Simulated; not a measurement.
# Density of states and valence spectrum of GaS

GaS in the hexagonal space group P6₃/mmc, a = 3.585 Å and c = 15.500 Å. Computed with LDA (a plane-wave cutoff of 420 eV and 6 × 6 × 2 k-points); the density of states was taken on 12 × 12 × 4 k-points. Each shell's density of states is weighted with its atomic cross section and its angular factor (linearly polarised light, analyser at 0°) and broadened (Gaussian of 0.6 eV, Lorentzian of 0.1 eV growing by 0.05 eV per eV of depth).

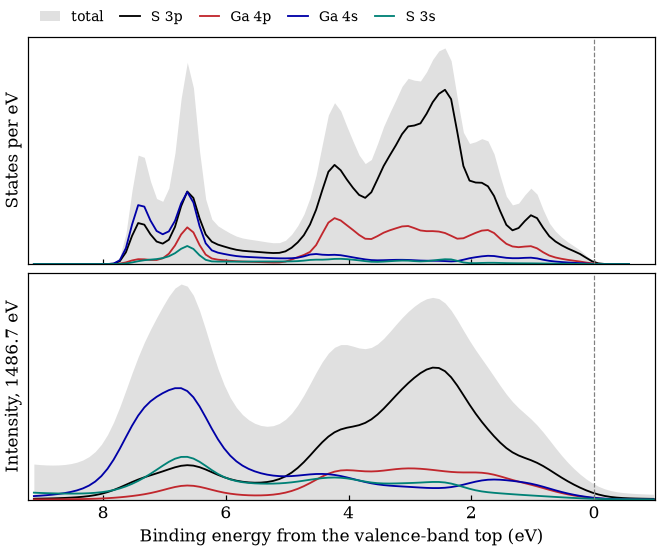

Of the filled states in the plot 62 % are S 3p, but they give 42 % of the intensity that these states yield at 1486.7 eV, since their cross section per electron is small. In the plot the spectrum peaks at 2.6 eV (S 3p, 65 %) and 6.7 eV (Ga 4s, 52 %). Another strong line lies outside the plot: Ga 3d at 14.9 eV. Measured levels of such inner shells lie deeper. With the lifetime broadening chosen here, its tail reaches into the plot and counts in the shares. Deeper filled states (mostly S 3s, near 13.1 eV) aren't shown.

Measured spectra hold satellites and a background too, and their peaks are shifted by self-energy effects.

The run (SCF, bands and DOS, LDA, GaS, 8 atoms, k-mesh 6×6×2, cutoff 420 eV, dense mesh 12×12×4) took 12 s on 4 threads of Intel Xeon at 2.60GHz (Ice Lake), shared host.
